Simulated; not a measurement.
# HgTe (Coloradoite, F-43m): phonons and vibrational spectra, part 2 of 2

Aim: the vibrations of HgTe (Coloradoite, F-43m), their spectra, and whether the structure is stable.

DFT PBEsol, scalar-relativistic, plane waves, PAW.

So far: The structure; Bringing the structure to rest. The relaxed cell has a = 6.509 Å (conventional setting).

The database entry behind the starting cell differs from later determinations by our own check (about 0.5 % short), so it need not match the best structure at ambient conditions.

## 3. Tight relaxation

Phonons need a cell at rest on their own settings, so the relaxation is repeated with tight tolerances on forces and stress, using the mesh and the filling of the phonon run that follows.

The input, input.yaml:

```yaml
crystal:
  lattice:
    - [0.0, 3.2546865037, 3.2546865037]
    - [3.2546865037, 0.0, 3.2546865037]
    - [3.2546865037, 3.2546865037, 0.0]
  atoms:
    - { symbol: Hg, position: [0.0, 0.0, 0.0] }
    - { symbol: Te, position: [0.25, 0.25, 0.25] }
kpoints:
  mp_grid: { grid: [14, 14, 14] }
hamiltonian:
  xc: pbesol
scf:
  occupations: { method: methfessel_paxton, width: 0.2 }
output:
  forces: true
  stress: true
  eigenvalues: true
relax:
  adjacent_minimum: "off"
  f_tol: 0.001
  max_steps: 60
  cell: { stress_tol: 0.01 }
```

On the command line:

```bash
$ dft run input.yaml --threads 4 --pin off --max-ram 14336MiB --backend cpu --events-out ev --progress --plain --runs-dir out
```

Numbers of over 12 decimals in the logs are rounded to 6 here.

The log of the run:

```text
[...]
Crystal: 2 atoms, lattice volume = 68.954 Å³
Basis set: ecut = 420 eV, 1363 PW (Γ), exchange–correlation on 64×64×64 points (8 copies of the dense FFT grid, shifted against one another)
Bands: 22, of which v1, the nominal top of the filled ones, is band 18 counted from 1 (17 counted from 0)
Symmetry: 24 space group operations
[...]
k-point 103: bands = [... 14 lower, 2.1163, 2.8321, 5.6859, 5.7804, 11.2203, 12.4915, 13.8219, 14.4582]
--- Relaxed structure (1 steps of the walk, 1 accepted, 1 SCFs on fresh bases) ---
[...]
cell:  # Å, volume = 68.9537 Å³
    - [0.0, 3.2546865037, 3.2546865037]
    - [3.2546865037, 0.0, 3.2546865037]
    - [3.2546865037, 3.2546865037, 0.0]
  atoms:
    - { symbol: Hg, position: [0.0, 0.0, 0.0] }
    - { symbol: Te, position: [0.250000, 0.250000, 0.250000] }
[key lines of the parts left out:]
SCF converged after 6 iterations
Free energy (F): -20569.815276 eV
Fermi energy:    8.296907 eV
P = ⅓ Tr σ = -0.0034 GPa (-0.034 kbar)
```

It took 9.7 s on 4 threads of Arm Neoverse V1, shared host; peak memory 0.51 GiB.

Little changed from the start: no atom moved by 0.005 Å and no cell edge by 0.1 %.

Numbers from this step:

```
pressure : -0.003396 GPa
```

The forces vanish by symmetry and the pressure is -0.003 GPa, within the tolerances set. The cell now holds 34.48 Å³/atom.

## 4. Linear response at the zone centre

The zone centre is the only wavevector solved here; it holds the modes that light can see, as far as symmetry allows. No field response is asked, since the mesh shows no gap.

input.yaml, as its differences from that of step 3:

```diff
@@ -15,9 +15,4 @@
 output:
-  forces: true
-  stress: true
   eigenvalues: true
-relax:
-  adjacent_minimum: "off"
-  f_tol: 0.001
-  max_steps: 60
-  cell: { stress_tol: 0.01 }
+phonons:
+  method: dfpt
```

The log of the run:

```text
zone centre: on kpoints.mp_grid the ground state, and the responses unless they are solved on pairs of k-points, stand on 244 of the mesh's 2744 k-points, reduced under 8 symmetry operations, with k and −k counted as one. Each operation leaves every solved displacement unchanged or reverses it
[...]
Crystal: 2 atoms, lattice volume = 68.954 Å³
Basis set: ecut = 420 eV, 1363 PW (Γ), exchange–correlation on 64×64×64 points (8 copies of the dense FFT grid, shifted against one another)
Bands: 22, of which v1, the nominal top of the filled ones, is band 18 counted from 1 (17 counted from 0)
Symmetry: 24 space group operations
k-points: 244 of 2744 (irreducible under 8 space group operations, time reversal used)
[...]
SCF iter   1: F=—  HF=-20569.817220 eV  |F-HF|=—  |Δ(HF+E_count)|=         —  Δρ=2.71e-3  dr2=8.10e-3  ethr=1.77e-3  ⟨swp⟩=5.7  Hψ=24153  notcnv=0
[...]
SCF iter   8: F=-20569.815276 eV  HF=-20569.815276 eV  |F-HF|=1.09e-11  |Δ(HF+E_count)|=  4.33e-10  S|Δr|=    0.00e0  Δρ=8.20e-8  dr2=4.45e-12  ethr=1.00e-12  ⟨swp⟩=7.5  Hψ=26665  notcnv=0
SCF 1 converged in 8 iterations: F = -20569.815276 eV  dr2 = 4.45e-12
[...]
DFPT response loops at Γ: preconditioner auto → none (partly filled bands, converged f_vac=0.183); β = 0.50; Broyden in place of MSR1
SCF converged after 8 iterations
[...]
Free energy (F): -20569.815276 eV
[...]
Internal energy: -20569.815986 eV  (E = F + TS)
E sigma→0 (E₀):  -20569.815454 eV
Entropy (-TS):   0.000709 eV (0.355 meV/atom)
Fermi energy:    8.296906 eV
[...]
--- Band table (eV; the first three rows and the last of 244) ---
  k-point 0: bands = [... 14 lower, 1.5419, 7.4017, 8.2496, 8.2496, 8.2496, 12.4882, 12.4882, 12.4882]
  k-point 1: bands = [... 14 lower, 1.5410, 6.9436, 8.1910, 8.1910, 8.5695, 12.3920, 12.5685, 12.5685]
  k-point 2: bands = [... 14 lower, 1.5395, 6.1591, 8.0361, 8.0361, 8.9215, 12.3944, 12.7724, 12.7724]
  k-point 243: bands = [... 14 lower, 2.1163, 2.8321, 5.6859, 5.7804, 11.2203, 12.4915, 13.8219, 14.4582]
--- Phonons (Γ-DFPT): 2 representative perturbations + reference, on 244 of 2744 k-points (Σ response iterations 6) ---
  k mesh reduced under 8 symmetry operations, with k and −k counted as one. Each operation leaves every solved displacement unchanged or reverses it
  ASR residual: 1.788e-4 → 0.000e0 eV/Å²; symmetrization residual: 7.416e-5 eV/Å²
  ASR residual per site (eV/Å²): 1.79e-4 5.26e-5
  Γ frequencies (cm⁻¹): 0.00 0.00 0.00 108.89 108.89 108.89
  non-analytic LO–TO correction: not included (Born effective charges unavailable; polar crystals: no LO–TO splitting at Γ)
```

Run time: 35 s. Hardware: 4 threads; peak memory 1.2 GiB; 2.2 min of CPU time.

Numbers from this step:

```
sum-rule residual before enforcement                    : 1.79e-4 eV/Å²
point group                                             : -43m
highest optical mode at the zone centre (no LO-TO term) : 108.9 cm⁻¹
lowest optical zone-centre mode                         : 108.9 cm⁻¹
```

Patterns of degenerate modes are one choice out of their space. Modes at Γ, with each element's share of the kinetic energy:

```
mode  frequency (cm⁻¹)  symmetry  Hg %  Te %
   1               0.0  acoustic    61    39
   2               0.0  acoustic    61    39
   3               0.0  acoustic    61    39
   4             108.9        T2    39    61
   5             108.9        T2    39    61
   6             108.9        T2    39    61
```

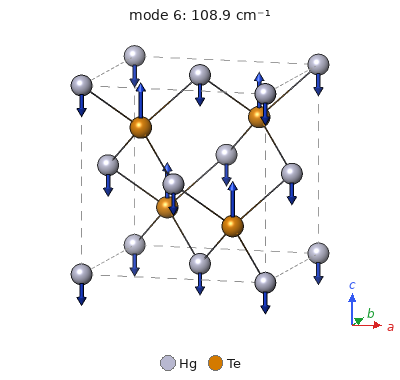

Displacement patterns of mode 6 at Γ; arrows are exaggerated. Bonds to atoms that aren't drawn are left out. Some periodic images of atoms are drawn too.

Before it was imposed, the acoustic sum rule was missed by 1.8e-4 eV/Å². Small misses are needed for a sound result but don't prove that mesh and cutoff are converged. The lowest optical mode is real, 109 cm⁻¹.

## 5. Outcome

```
space group after relaxation (within 0.01 Å)            : F-43m
volume per atom                                         : 34.5 Å³
electronic character                                    : no gap on this mesh
highest optical mode at the zone centre (no LO-TO term) : 109 cm⁻¹
lowest optical zone-centre mode                         : 109 cm⁻¹
imaginary modes at Γ (the only wavevector solved)       : none
```

In words: The structure is stable against zone-centre distortions, since no mode there is imaginary; other wavevectors were not solved, so zone-boundary instabilities are untested. The optical modes at Γ form one degenerate level at 109 cm⁻¹. No dispersion was computed. Where the functional closes the gap at Γ, the partly filled states at that one point of a Γ-centred mesh soften the zone-centre modes by up to a few per cent. With no gap, or one that is small against the smearing, the frequencies hang on the k mesh and the smearing, most of all near Kohn anomalies. A semilocal functional can close a gap that the real compound would have, so the metallic treatment may be an artefact of the level. Spin-orbit coupling is left out, which can matter for the heavy elements here. These are harmonic frequencies at zero temperature: anharmonic shifts, linewidths and thermal expansion are left out.

[Logs are printed without paths, hosts, clocks, repeated set-up lines and the standing remarks that a program may print on its own settings, such as how far it seeks lower states.]

[Hosts, paths, dates, database ids (printed as entryN), source tags and the programs' standing remarks are cut or masked in the printed files.]
